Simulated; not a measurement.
# Ti2Sb(001) (I4/mmm bulk, the cell from a database of computed structures, not from a measurement, 4 atomic planes (those closer than 0.6 Å count as one), 7 Å, Ti-terminated, slab composition Ti3Sb): simulated STM

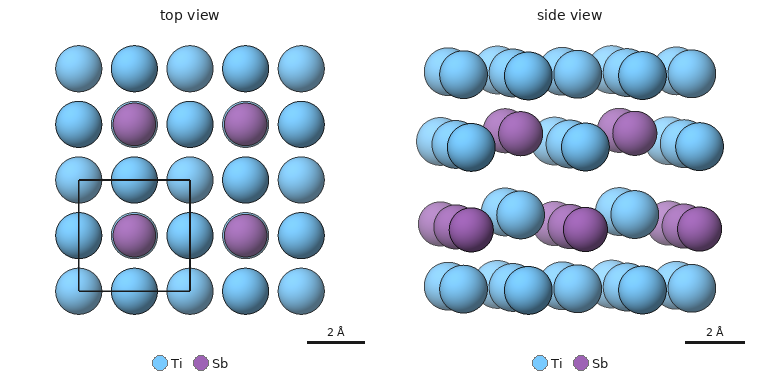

The relaxed structure from above and from the side.

Theory: DFT PBE, scalar-relativistic, plane waves, PAW. Cutoff 420 eV, 15 × 15 k-points, Gaussian smearing 0.05 eV, dipole correction. The slab is a cut without reconstruction beyond its cell, at the source's lattice constants, with its lower half held fixed and the rest relaxed. No spin polarisation. Spin–orbit coupling is left out; with Sb it can shift levels and gaps. The run couldn't confirm all of its levels under its output density. The run warns that the functional's potential is rough in the thin density of the vacuum, where the tip is; weak contrasts and barriers may feel it.

The STM signal is simulated in the Tersoff–Hamann approximation. Bias windows are sharp sums over the levels of the k mesh.

```cif
data_structure
_symmetry_space_group_name_H-M 'P 1'
_symmetry_Int_Tables_number 1
_cell_length_a 3.9208
_cell_length_b 3.9208
_cell_length_c 25.3682
_cell_angle_alpha 90.000
_cell_angle_beta 90.000
_cell_angle_gamma 90.000
_cell_volume 389.97
loop_
_atom_site_label
_atom_site_type_symbol
_atom_site_fract_x
_atom_site_fract_y
_atom_site_fract_z
_atom_site_occupancy
Ti1 Ti 0.00000 0.50000 0.35477 1
Ti2 Ti 0.50000 0.00000 0.35477 1
Sb1 Sb 0.00000 0.00000 0.43630 1
Ti3 Ti 0.50000 0.50000 0.45410 1
Ti4 Ti 0.00000 0.00000 0.54700 1
Sb2 Sb 0.50000 0.50000 0.56309 1
Ti5 Ti 0.50000 0.00000 0.64264 1
Ti6 Ti 0.00000 0.50000 0.64264 1
```

## 1. One image

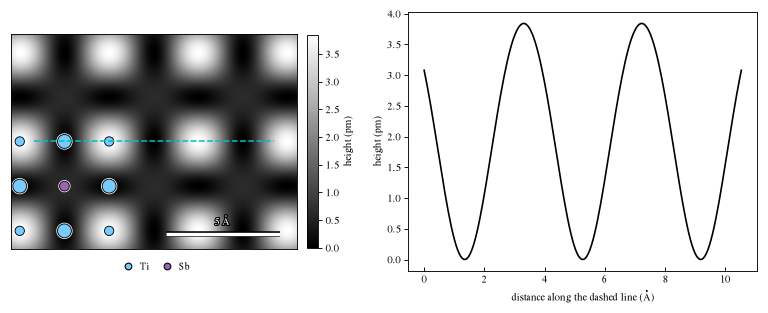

Constant-current image at a set point of 2.0 × 10⁻⁴ e/Å³ of this surface, sample bias −1.00 V. The atoms seen from above are drawn over one corner (deeper ones smaller). The right panel is the profile along the dashed line.

**What lies under the maxima and minima of this image?**

The brightest spots lie over the sites above the Ti atoms 2.4 Å below the top plane; the darkest points are over the top Ti atoms. The corrugation is 4 pm at a mean tip height of 4.0 Å. So weak a contrast (4 pm) depends on the k-mesh and on the tip.

## 2. Approach curves

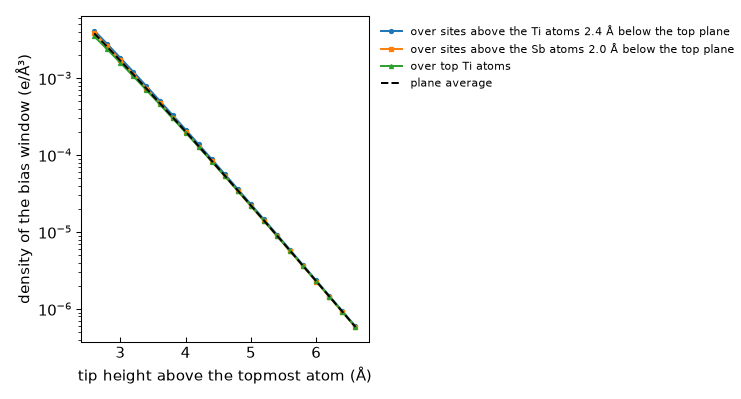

Approach curves over this surface at a sample bias of −1.00 V.

**Estimate the decay constant and the apparent barrier, and compare with the vacuum level, which the run puts 4.50 eV above zero bias.**

Near 4 Å the plane average falls as exp(−2.17 z/Å), a factor of 8.8 per ångström, which gives an apparent barrier of 4.5 eV (0.952 eV Å² times the slope squared). The apparent barrier is close to 4.50 eV. At 4 Å the 0.25 eV of states nearest the highest filled state carry 79 % of the density.

## 3. Bias series

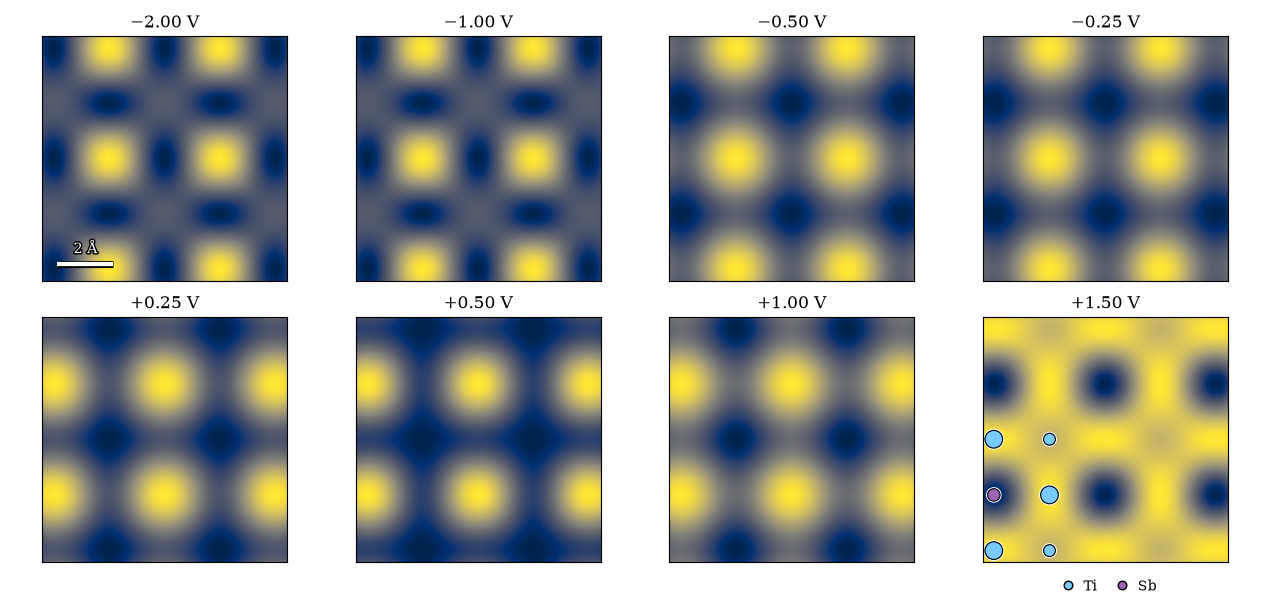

Constant-current images of this surface at 8 sample biases, each on its own colour scale; the last has the atoms seen from above drawn over one corner (deeper ones smaller).

**How do the images change with bias?**

| bias | set point (e/Å³) | corrugation | brightest over |
| --- | --- | --- | --- |
| −2.00 V | 7.0 × 10⁻⁴ | 6 pm | sites above the Ti atoms 2.4 Å below the top plane |
| −1.00 V | 5.9 × 10⁻⁴ | 5 pm | sites above the Ti atoms 2.4 Å below the top plane |
| −0.50 V | 5.1 × 10⁻⁴ | 9 pm | sites above the Ti atoms 2.4 Å below the top plane |
| −0.25 V | 4.5 × 10⁻⁴ | 5 pm | sites above the Ti atoms 2.4 Å below the top plane |
| +0.25 V | 2.3 × 10⁻⁴ | 19 pm | sites above the Sb atoms 2.0 Å below the top plane |
| +0.50 V | 3.1 × 10⁻⁴ | 14 pm | sites above the Sb atoms 2.0 Å below the top plane |
| +1.00 V | 4.0 × 10⁻⁴ | 14 pm | sites above the Sb atoms 2.0 Å below the top plane |
| +1.50 V | 7.1 × 10⁻⁴ | 10 pm | top Ti atoms |

The slab has states at the Fermi level, so this model gives a current down to small biases. Its work function (top face) is 4.50 eV.

The weakest contrasts here depend on the k mesh and on the tip.

Timing: of two timed runs behind this (inputs of 8 atoms), the shorter took 3.8 min of wall time and the longer 7.8 min, on one thread of Arm Neoverse N1. Of these: PBE relaxation, 3.8 min. Launch command: `dft run input.yaml --threads 1 --pin off --max-ram 2211MiB --backend cpu --events-out ev --progress --plain --runs-dir out`. The hosts were shared, so the times are rough. The program was a development build.
